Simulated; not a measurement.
**SiN₂H (quartet): PBE, BLYP, r2SCAN, B97M-V, PBE0, B3LYP over vertical spin and charge gaps, def2-QZVPP**

Aim: run SiN₂H (quartet) with these functionals over vertical spin and charge gaps, and hold them against the top wave-function level at the same points.

Computed with an electronic-structure code, Gaussian basis. Level: def2-QZVPP, all electrons in the functionals.

The runs, in order: PBE, BLYP, r2SCAN, B97M-V, PBE0, B3LYP, at charge 0, quartet; charge 0, doublet; charge 0, sextet; charge 1, triplet; charge 1, quintet.

## (1) What is computed

The geometry is a PBE0/def2-TZVP stationary point (not a proven minimum).

4 atoms, charge 0, spin multiplicity 4.

Atoms are counted from 1 here; the program's logs count them from 0.

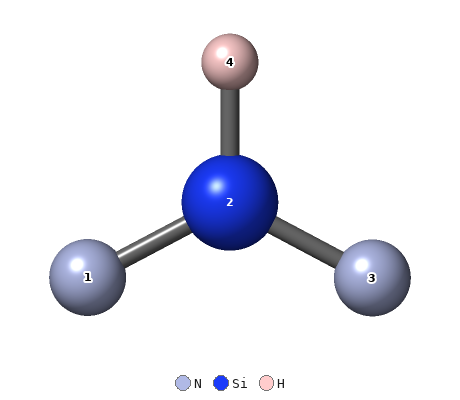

The geometry (nitrogen light blue, silicon blue, hydrogen pink); atoms are numbered from 1 in the order of the file.

Geometry (Å):

```xyz
4

N     0.0000   -0.4320    1.4989
Si    0.0000    0.3647    0.0000
N     0.0000   -0.4320   -1.4989
H     0.0000    1.8442    0.0000
```

No dispersion term is added; B97M-V holds VV10 nonlocal correlation. B3LYP takes the VWN-RPA correlation.

The geometry shown and the zero of energy belong to the point charge 0, quartet. The yardstick, UCCSD(T), and other wave-function levels (R restricted, U unrestricted, valence and pair active spaces) come from earlier runs.

## (2) PBE, charge 0, quartet

File in.yaml:

```yaml
crystal:
  periodic: [false, false, false]
  atoms:
    - {symbol: N, position_ang: [0.000000, -0.431982, 1.498918]}
    - {symbol: Si, position_ang: [0.000000, 0.364687, 0.000000]}
    - {symbol: N, position_ang: [0.000000, -0.431982, -1.498918]}
    - {symbol: H, position_ang: [0.000000, 1.844223, 0.000000]}
basis:
  gaussian: {orbitals: "def2-QZVPP.json"}
magnetization: {spin_polarized: true, initial_magnetization: 3}
hamiltonian: {xc: {name: PBE}}
output: {orbitals: {seedname: orbitals}}
```

Command:

```
dft run in.yaml --threads 1 --pin off --events-out ev --progress --plain --max-ram 2393MiB
```

What it wrote, shortened:

```text
Functional definition: PBE
  name "PBE"
  cite "Perdew, Burke & Ernzerhof, Phys. Rev. Lett. 77, 3865 (1996) doi:10.1103/PhysRevLett.77.3865"
  parent pbe
[...]
761 factors; their error is unknown
[...]
mean field -10862.43486108 eV, -399.1871183220 hartree, gradient 3.3e-5 eV, S^2 3.803405; 6 other end points of the search recorded, 0 dependent functions left out
reference -10862.43490173 eV, -399.1871198156 hartree; 16, 13 occupied and 198, 201 virtual orbitals, 761 factors
Total energy: -10862.43490173 eV, -399.1871198156 hartree
```

It took 32 s on 1 thread of Arm Neoverse V1, shared host; peak memory 0.51 GiB.

From the report: ⟨S²⟩ of the determinant 3.803 (pure quartet: 3.75).

## (3) PBE, charge 0, doublet

Changes to in.yaml since step 2:

```diff
@@ -9,3 +9,3 @@
   gaussian: {orbitals: "def2-QZVPP.json"}
-magnetization: {spin_polarized: true, initial_magnetization: 3}
+magnetization: {spin_polarized: true, initial_magnetization: 1}
 hamiltonian: {xc: {name: PBE}}
```

The command is unchanged.

What it wrote, shortened:

```text
Functional definition: PBE
  name "PBE"
  cite "Perdew, Burke & Ernzerhof, Phys. Rev. Lett. 77, 3865 (1996) doi:10.1103/PhysRevLett.77.3865"
  parent pbe
[...]
761 factors; their error is unknown
[...]
mean field -10862.18009084 eV, -399.1777556884 hartree, gradient 1.1e-5 eV, S^2 1.729699; 17 other end points of the search recorded, 0 dependent functions left out
reference -10862.18013083 eV, -399.1777571577 hartree; 15, 14 occupied and 199, 200 virtual orbitals, 761 factors
Total energy: -10862.18013083 eV, -399.1777571577 hartree
```

It took 69 s on 1 thread of Arm Neoverse V1, shared host; peak memory 0.52 GiB.

From the report: ⟨S²⟩ of the determinant 1.730 (pure doublet: 0.75). The determinant is far from a pure spin state, so its energy mixes those of several spin states (harmless only where they are near-degenerate, as at dissociation).

From charge 0, quartet: +0.255 eV.

## (4) PBE, charge 0, sextet

Changes to in.yaml since step 3:

```diff
@@ -9,3 +9,3 @@
   gaussian: {orbitals: "def2-QZVPP.json"}
-magnetization: {spin_polarized: true, initial_magnetization: 1}
+magnetization: {spin_polarized: true, initial_magnetization: 5}
 hamiltonian: {xc: {name: PBE}}
```

Same command.

What it wrote, shortened:

```text
Functional definition: PBE
  name "PBE"
  cite "Perdew, Burke & Ernzerhof, Phys. Rev. Lett. 77, 3865 (1996) doi:10.1103/PhysRevLett.77.3865"
  parent pbe
[...]
761 factors; their error is unknown
[...]
mean field -10858.36097406 eV, -399.0374057352 hartree, gradient 1.7e-5 eV, S^2 8.762196; 4 other end points of the search recorded, 0 dependent functions left out
reference -10858.36101985 eV, -399.0374074180 hartree; 17, 12 occupied and 197, 202 virtual orbitals, 761 factors
Total energy: -10858.36101985 eV, -399.0374074180 hartree
```

Run time: 15 s. Hardware: 1 thread of Arm Neoverse V1, shared host; peak memory 0.45 GiB.

From the report: ⟨S²⟩ of the determinant 8.762 (pure sextet: 8.75).

From charge 0, quartet: +4.074 eV.

## (5) PBE, charge 1, triplet

Changes to in.yaml since step 4:

```diff
@@ -9,3 +9,4 @@
   gaussian: {orbitals: "def2-QZVPP.json"}
-magnetization: {spin_polarized: true, initial_magnetization: 5}
+total_charge: 1
+magnetization: {spin_polarized: true, initial_magnetization: 2}
 hamiltonian: {xc: {name: PBE}}
```

The command is unchanged.

What it wrote, shortened:

```text
Functional definition: PBE
  name "PBE"
  cite "Perdew, Burke & Ernzerhof, Phys. Rev. Lett. 77, 3865 (1996) doi:10.1103/PhysRevLett.77.3865"
  parent pbe
[...]
761 factors; their error is unknown
[...]
mean field -10851.51311185 eV, -398.7857514408 hartree, gradient 3.6e-6 eV, S^2 2.772558; 25 other end points of the search recorded, 0 dependent functions left out
reference -10851.51314771 eV, -398.7857527586 hartree; 15, 13 occupied and 199, 201 virtual orbitals, 761 factors
Total energy: -10851.51314771 eV, -398.7857527586 hartree
```

Wall time 2.1 min (1 thread of Arm Neoverse V1, shared host); peak memory 0.53 GiB.

From the report: ⟨S²⟩ of the determinant 2.773 (pure triplet: 2.00). The determinant is far from a pure spin state, so its energy mixes those of several spin states (harmless only where they are near-degenerate, as at dissociation).

From charge 0, quartet: +10.922 eV.

## (6) PBE, charge 1, quintet

Changes to in.yaml since step 5:

```diff
@@ -10,3 +10,3 @@
 total_charge: 1
-magnetization: {spin_polarized: true, initial_magnetization: 2}
+magnetization: {spin_polarized: true, initial_magnetization: 4}
 hamiltonian: {xc: {name: PBE}}
```

The command is unchanged.

What it wrote, shortened:

```text
Functional definition: PBE
  name "PBE"
  cite "Perdew, Burke & Ernzerhof, Phys. Rev. Lett. 77, 3865 (1996) doi:10.1103/PhysRevLett.77.3865"
  parent pbe
[...]
761 factors; their error is unknown
[...]
mean field -10851.69442866 eV, -398.7924147105 hartree, gradient 6.3e-6 eV, S^2 6.007485; 9 other end points of the search recorded, 0 dependent functions left out
reference -10851.69446523 eV, -398.7924160547 hartree; 16, 12 occupied and 198, 202 virtual orbitals, 761 factors
Total energy: -10851.69446523 eV, -398.7924160547 hartree
```

Wall time 28 s (1 thread of Arm Neoverse V1, shared host); peak memory 0.43 GiB.

From the report: ⟨S²⟩ of the determinant 6.007 (pure quintet: 6.00).

From charge 0, quartet: +10.740 eV.

## (7) BLYP, charge 0, quartet

Changes to in.yaml since step 6:

```diff
@@ -9,5 +9,3 @@
   gaussian: {orbitals: "def2-QZVPP.json"}
-total_charge: 1
-magnetization: {spin_polarized: true, initial_magnetization: 4}
-hamiltonian: {xc: {name: PBE}}
-output: {orbitals: {seedname: orbitals}}
+magnetization: {spin_polarized: true, initial_magnetization: 3}
+hamiltonian: {xc: {name: BLYP}}
```

The command is unchanged.

What it wrote, shortened:

```text
Functional definition: BLYP
  name "BLYP"
  cite "Becke, Phys. Rev. A 38, 3098 (1988) doi:10.1103/PhysRevA.38.3098"
  cite "Lee, Yang & Parr, Phys. Rev. B 37, 785 (1988) doi:10.1103/PhysRevB.37.785"
[...]
761 factors; their error is unknown
[...]
mean field -10869.64481938 eV, -399.4520794023 hartree, gradient 4.5e-5 eV, S^2 3.797436; 6 other end points of the search recorded, 0 dependent functions left out
reference -10869.64511879 eV, -399.4520904054 hartree; 16, 13 occupied and 198, 201 virtual orbitals, 761 factors
Total energy: -10869.64511879 eV, -399.4520904054 hartree
```

It took 29 s on 1 thread of Arm Neoverse V1, shared host; peak memory 0.5 GiB.

From the report: ⟨S²⟩ of the determinant 3.797 (pure quartet: 3.75).

## (8) BLYP, charge 0, doublet

Changes to in.yaml since step 7:

```diff
@@ -9,3 +9,3 @@
   gaussian: {orbitals: "def2-QZVPP.json"}
-magnetization: {spin_polarized: true, initial_magnetization: 3}
+magnetization: {spin_polarized: true, initial_magnetization: 1}
 hamiltonian: {xc: {name: BLYP}}
```

The command is unchanged.

What it wrote, shortened:

```text
Functional definition: BLYP
  name "BLYP"
  cite "Becke, Phys. Rev. A 38, 3098 (1988) doi:10.1103/PhysRevA.38.3098"
  cite "Lee, Yang & Parr, Phys. Rev. B 37, 785 (1988) doi:10.1103/PhysRevB.37.785"
[...]
761 factors; their error is unknown
[...]
mean field -10869.41490005 eV, -399.4436300229 hartree, gradient 1.5e-5 eV, S^2 1.720547; 17 other end points of the search recorded, 0 dependent functions left out
reference -10869.41519816 eV, -399.4436409781 hartree; 15, 14 occupied and 199, 200 virtual orbitals, 761 factors
Total energy: -10869.41519816 eV, -399.4436409781 hartree
```

Run time: 70 s. Hardware: 1 thread of Arm Neoverse V1, shared host; peak memory 0.51 GiB.

From the report: ⟨S²⟩ of the determinant 1.721 (pure doublet: 0.75). The determinant is far from a pure spin state, so its energy mixes those of several spin states (harmless only where they are near-degenerate, as at dissociation).

From charge 0, quartet: +0.230 eV.

## (9) BLYP, charge 0, sextet

Changes to in.yaml since step 8:

```diff
@@ -9,3 +9,3 @@
   gaussian: {orbitals: "def2-QZVPP.json"}
-magnetization: {spin_polarized: true, initial_magnetization: 1}
+magnetization: {spin_polarized: true, initial_magnetization: 5}
 hamiltonian: {xc: {name: BLYP}}
```

The command is unchanged.

What it wrote, shortened:

```text
Functional definition: BLYP
  name "BLYP"
  cite "Becke, Phys. Rev. A 38, 3098 (1988) doi:10.1103/PhysRevA.38.3098"
  cite "Lee, Yang & Parr, Phys. Rev. B 37, 785 (1988) doi:10.1103/PhysRevB.37.785"
[...]
761 factors; their error is unknown
[...]
mean field -10865.38889085 eV, -399.2956769138 hartree, gradient 5.3e-6 eV, S^2 8.761025; 8 other end points of the search recorded, 0 dependent functions left out
reference -10865.38920018 eV, -399.2956882813 hartree; 17, 12 occupied and 197, 202 virtual orbitals, 761 factors
Total energy: -10865.38920018 eV, -399.2956882813 hartree
```

Run time: 30 s. Hardware: 1 thread of Arm Neoverse V1, shared host; peak memory 0.45 GiB.

From the report: ⟨S²⟩ of the determinant 8.761 (pure sextet: 8.75).

From charge 0, quartet: +4.256 eV.

## (10) BLYP, charge 1, triplet

Changes to in.yaml since step 9:

```diff
@@ -9,3 +9,4 @@
   gaussian: {orbitals: "def2-QZVPP.json"}
-magnetization: {spin_polarized: true, initial_magnetization: 5}
+total_charge: 1
+magnetization: {spin_polarized: true, initial_magnetization: 2}
 hamiltonian: {xc: {name: BLYP}}
```

The command is unchanged.

What it wrote, shortened:

```text
Functional definition: BLYP
  name "BLYP"
  cite "Becke, Phys. Rev. A 38, 3098 (1988) doi:10.1103/PhysRevA.38.3098"
  cite "Lee, Yang & Parr, Phys. Rev. B 37, 785 (1988) doi:10.1103/PhysRevB.37.785"
[...]
761 factors; their error is unknown
[...]
mean field -10858.85372226 eV, -399.0555138975 hartree, gradient 9.2e-6 eV, S^2 2.738690; 26 other end points of the search recorded, 0 dependent functions left out
reference -10858.85400486 eV, -399.0555242829 hartree; 15, 13 occupied and 199, 201 virtual orbitals, 761 factors
Total energy: -10858.85400486 eV, -399.0555242829 hartree
```

It took 2.3 min on 1 thread of Arm Neoverse V1, shared host; peak memory 0.53 GiB.

From the report: ⟨S²⟩ of the determinant 2.739 (pure triplet: 2.00). The determinant is far from a pure spin state, so its energy mixes those of several spin states (harmless only where they are near-degenerate, as at dissociation).

From charge 0, quartet: +10.791 eV.

## (11) BLYP, charge 1, quintet

Changes to in.yaml since step 10:

```diff
@@ -10,3 +10,3 @@
 total_charge: 1
-magnetization: {spin_polarized: true, initial_magnetization: 2}
+magnetization: {spin_polarized: true, initial_magnetization: 4}
 hamiltonian: {xc: {name: BLYP}}
```

Same command.

What it wrote, shortened:

```text
Functional definition: BLYP
  name "BLYP"
  cite "Becke, Phys. Rev. A 38, 3098 (1988) doi:10.1103/PhysRevA.38.3098"
  cite "Lee, Yang & Parr, Phys. Rev. B 37, 785 (1988) doi:10.1103/PhysRevB.37.785"
[...]
761 factors; their error is unknown
[...]
mean field -10858.96160685 eV, -399.0594785830 hartree, gradient 7.1e-6 eV, S^2 6.007573; 7 other end points of the search recorded, 0 dependent functions left out
reference -10858.96188997 eV, -399.0594889876 hartree; 16, 12 occupied and 198, 202 virtual orbitals, 761 factors
Total energy: -10858.96188997 eV, -399.0594889876 hartree
```

It took 31 s on 1 thread of Arm Neoverse V1, shared host; peak memory 0.48 GiB.

From the report: ⟨S²⟩ of the determinant 6.008 (pure quintet: 6.00).

From charge 0, quartet: +10.683 eV.

## (12) r2SCAN, charge 0, quartet

Changes to in.yaml since step 11:

```diff
@@ -9,4 +9,3 @@
   gaussian: {orbitals: "def2-QZVPP.json"}
-total_charge: 1
-magnetization: {spin_polarized: true, initial_magnetization: 4}
-hamiltonian: {xc: {name: BLYP}}
+magnetization: {spin_polarized: true, initial_magnetization: 3}
+hamiltonian: {xc: {name: r2SCAN}}
```

Launched as before.

What it wrote, shortened:

```text
Functional definition: r2SCAN
  name "r2SCAN"
  cite "Furness, Kaplan, Ning, Perdew & Sun, J. Phys. Chem. Lett. 11, 8208 (2020) doi:10.1021/acs.jpclett.0c02405"
  cite "Furness, Kaplan, Ning, Perdew & Sun, J. Phys. Chem. Lett. 11, 9248 (2020) doi:10.1021/acs.jpclett.0c03077"
  parent r2scan
[...]
761 factors; their error is unknown
[...]
mean field -10867.64534791 eV, -399.3786001810 hartree, gradient 7.4e-5 eV, S^2 3.869174; 0 other end points of the search recorded, 0 dependent functions left out
reference -10867.64536310 eV, -399.3786007395 hartree; 16, 13 occupied and 198, 201 virtual orbitals, 761 factors
Total energy: -10867.64536310 eV, -399.3786007395 hartree
```

Wall time 14 s (1 thread of Arm Neoverse V1, shared host); peak memory 0.28 GiB.

From the report: ⟨S²⟩ of the determinant 3.869 (pure quartet: 3.75).

## (13) r2SCAN, charge 0, doublet

Changes to in.yaml since step 12:

```diff
@@ -9,3 +9,3 @@
   gaussian: {orbitals: "def2-QZVPP.json"}
-magnetization: {spin_polarized: true, initial_magnetization: 3}
+magnetization: {spin_polarized: true, initial_magnetization: 1}
 hamiltonian: {xc: {name: r2SCAN}}
```

Launched as before.

What it wrote, shortened:

```text
Functional definition: r2SCAN
  name "r2SCAN"
  cite "Furness, Kaplan, Ning, Perdew & Sun, J. Phys. Chem. Lett. 11, 8208 (2020) doi:10.1021/acs.jpclett.0c02405"
  cite "Furness, Kaplan, Ning, Perdew & Sun, J. Phys. Chem. Lett. 11, 9248 (2020) doi:10.1021/acs.jpclett.0c03077"
  parent r2scan
[...]
761 factors; their error is unknown
[...]
mean field -10867.36862744 eV, -399.3684308916 hartree, gradient 2.4e-5 eV, S^2 1.797510; 22 other end points of the search recorded, 0 dependent functions left out
reference -10867.36864249 eV, -399.3684314446 hartree; 15, 14 occupied and 199, 200 virtual orbitals, 761 factors
Total energy: -10867.36864249 eV, -399.3684314446 hartree
```

Run time: 3.5 min. Hardware: 1 thread of Arm Neoverse V1, shared host; peak memory 0.6 GiB.

From the report: ⟨S²⟩ of the determinant 1.798 (pure doublet: 0.75). The determinant is far from a pure spin state, so its energy mixes those of several spin states (harmless only where they are near-degenerate, as at dissociation).

From charge 0, quartet: +0.277 eV.

## (14) r2SCAN, charge 0, sextet

Changes to in.yaml since step 13:

```diff
@@ -9,3 +9,3 @@
   gaussian: {orbitals: "def2-QZVPP.json"}
-magnetization: {spin_polarized: true, initial_magnetization: 1}
+magnetization: {spin_polarized: true, initial_magnetization: 5}
 hamiltonian: {xc: {name: r2SCAN}}
```

Same command.

What it wrote, shortened:

```text
Functional definition: r2SCAN
  name "r2SCAN"
  cite "Furness, Kaplan, Ning, Perdew & Sun, J. Phys. Chem. Lett. 11, 8208 (2020) doi:10.1021/acs.jpclett.0c02405"
  cite "Furness, Kaplan, Ning, Perdew & Sun, J. Phys. Chem. Lett. 11, 9248 (2020) doi:10.1021/acs.jpclett.0c03077"
  parent r2scan
[...]
761 factors; their error is unknown
[...]
mean field -10863.81068036 eV, -399.2376787478 hartree, gradient 2.7e-5 eV, S^2 8.774902; 5 other end points of the search recorded, 0 dependent functions left out
reference -10863.81069796 eV, -399.2376793945 hartree; 17, 12 occupied and 197, 202 virtual orbitals, 761 factors
Total energy: -10863.81069796 eV, -399.2376793945 hartree
```

Run time: 50 s. Hardware: 1 thread of Arm Neoverse V1, shared host; peak memory 0.5 GiB.

From the report: ⟨S²⟩ of the determinant 8.775 (pure sextet: 8.75).

From charge 0, quartet: +3.835 eV.

## (15) r2SCAN, charge 1, triplet

Changes to in.yaml since step 14:

```diff
@@ -9,3 +9,4 @@
   gaussian: {orbitals: "def2-QZVPP.json"}
-magnetization: {spin_polarized: true, initial_magnetization: 5}
+total_charge: 1
+magnetization: {spin_polarized: true, initial_magnetization: 2}
 hamiltonian: {xc: {name: r2SCAN}}
```

The command is unchanged.

What it wrote, shortened:

```text
Functional definition: r2SCAN
  name "r2SCAN"
  cite "Furness, Kaplan, Ning, Perdew & Sun, J. Phys. Chem. Lett. 11, 8208 (2020) doi:10.1021/acs.jpclett.0c02405"
  cite "Furness, Kaplan, Ning, Perdew & Sun, J. Phys. Chem. Lett. 11, 9248 (2020) doi:10.1021/acs.jpclett.0c03077"
  parent r2scan
[...]
761 factors; their error is unknown
[...]
mean field -10856.82807737 eV, -398.9810728208 hartree, gradient 6.8e-6 eV, S^2 2.892779; 24 other end points of the search recorded, 0 dependent functions left out
reference -10856.82808987 eV, -398.9810732804 hartree; 15, 13 occupied and 199, 201 virtual orbitals, 761 factors
Total energy: -10856.82808987 eV, -398.9810732804 hartree
```

Wall time 5.7 min (1 thread of Arm Neoverse V1, shared host); peak memory 0.59 GiB.

From the report: ⟨S²⟩ of the determinant 2.893 (pure triplet: 2.00). The determinant is far from a pure spin state, so its energy mixes those of several spin states (harmless only where they are near-degenerate, as at dissociation).

From charge 0, quartet: +10.817 eV.

## (16) r2SCAN, charge 1, quintet

Changes to in.yaml since step 15:

```diff
@@ -10,3 +10,3 @@
 total_charge: 1
-magnetization: {spin_polarized: true, initial_magnetization: 2}
+magnetization: {spin_polarized: true, initial_magnetization: 4}
 hamiltonian: {xc: {name: r2SCAN}}
```

Launched as before.

What it wrote, shortened:

```text
Functional definition: r2SCAN
  name "r2SCAN"
  cite "Furness, Kaplan, Ning, Perdew & Sun, J. Phys. Chem. Lett. 11, 8208 (2020) doi:10.1021/acs.jpclett.0c02405"
  cite "Furness, Kaplan, Ning, Perdew & Sun, J. Phys. Chem. Lett. 11, 9248 (2020) doi:10.1021/acs.jpclett.0c03077"
  parent r2scan
[...]
761 factors; their error is unknown
[...]
mean field -10857.02976213 eV, -398.9884845993 hartree, gradient 1.4e-5 eV, S^2 6.014427; 5 other end points of the search recorded, 0 dependent functions left out
reference -10857.02977466 eV, -398.9884850598 hartree; 16, 12 occupied and 198, 202 virtual orbitals, 761 factors
Total energy: -10857.02977466 eV, -398.9884850598 hartree
```

Wall time 49 s (1 thread of Arm Neoverse V1, shared host); peak memory 0.5 GiB.

From the report: ⟨S²⟩ of the determinant 6.014 (pure quintet: 6.00).

From charge 0, quartet: +10.616 eV.

## (17) B97M-V, charge 0, quartet

Changes to in.yaml since step 16:

```diff
@@ -9,4 +9,3 @@
   gaussian: {orbitals: "def2-QZVPP.json"}
-total_charge: 1
-magnetization: {spin_polarized: true, initial_magnetization: 4}
-hamiltonian: {xc: {name: r2SCAN}}
+magnetization: {spin_polarized: true, initial_magnetization: 3}
+hamiltonian: {xc: {name: B97M-V}}
```

Launched as before.

What it wrote, shortened:

```text
Functional definition: B97M-V
  name "B97M-V"
  cite "Mardirossian & Head-Gordon, J. Chem. Phys. 142, 074111 (2015) doi:10.1063/1.4907719"
  cite "Becke, J. Chem. Phys. 107, 8554 (1997) doi:10.1063/1.475007"
  cite "Vydrov & Van Voorhis, J. Chem. Phys. 133, 244103 (2010) doi:10.1063/1.3521275"
  # Of w^i u^j: cxij and so on, Table III.
[...]
  gx(w, u) = cx00 + cx01*u + cx02*u^2 + (cx10 + cx11*u)*w
[...]
  gos(w, u) = cos00 + cos01*u + cos03*u^3 + cos10*w + cos32*w^3*u^2
[...]
      + integral(e_c_pw_mod_opposite_spin*gos(b97_w_opposite, b97_u_opposite)) + vv10(b, c)
761 factors; their error is unknown
[...]
mean field -10867.25172805 eV, -399.3641349182 hartree, gradient 8.6e-5 eV, S^2 3.849361; 1 other end points of the search recorded, 0 dependent functions left out
reference -10867.25178694 eV, -399.3641370821 hartree; 16, 13 occupied and 198, 201 virtual orbitals, 761 factors
Total energy: -10867.25178694 eV, -399.3641370821 hartree
```

Run time: 23 s. Hardware: 1 thread of Arm Neoverse V1, shared host; peak memory 0.34 GiB.

From the report: ⟨S²⟩ of the determinant 3.849 (pure quartet: 3.75).

## (18) B97M-V, charge 0, doublet

Changes to in.yaml since step 17:

```diff
@@ -9,3 +9,3 @@
   gaussian: {orbitals: "def2-QZVPP.json"}
-magnetization: {spin_polarized: true, initial_magnetization: 3}
+magnetization: {spin_polarized: true, initial_magnetization: 1}
 hamiltonian: {xc: {name: B97M-V}}
```

Same command.

What it wrote, shortened:

```text
Functional definition: B97M-V
  name "B97M-V"
  cite "Mardirossian & Head-Gordon, J. Chem. Phys. 142, 074111 (2015) doi:10.1063/1.4907719"
  cite "Becke, J. Chem. Phys. 107, 8554 (1997) doi:10.1063/1.475007"
  cite "Vydrov & Van Voorhis, J. Chem. Phys. 133, 244103 (2010) doi:10.1063/1.3521275"
  # Of w^i u^j: cxij and so on, Table III.
[...]
  gx(w, u) = cx00 + cx01*u + cx02*u^2 + (cx10 + cx11*u)*w
[...]
  gos(w, u) = cos00 + cos01*u + cos03*u^3 + cos10*w + cos32*w^3*u^2
[...]
      + integral(e_c_pw_mod_opposite_spin*gos(b97_w_opposite, b97_u_opposite)) + vv10(b, c)
761 factors; their error is unknown
[...]
mean field -10866.93557761 eV, -399.3525166036 hartree, gradient 1.0e-5 eV, S^2 1.764133; 16 other end points of the search recorded, 0 dependent functions left out
reference -10866.93563596 eV, -399.3525187480 hartree; 15, 14 occupied and 199, 200 virtual orbitals, 761 factors
Total energy: -10866.93563596 eV, -399.3525187480 hartree
```

Wall time 4.1 min (1 thread of Arm Neoverse V1, shared host); peak memory 0.66 GiB.

From the report: ⟨S²⟩ of the determinant 1.764 (pure doublet: 0.75). The determinant is far from a pure spin state, so its energy mixes those of several spin states (harmless only where they are near-degenerate, as at dissociation).

From charge 0, quartet: +0.316 eV.

[end of part 1 of 2]
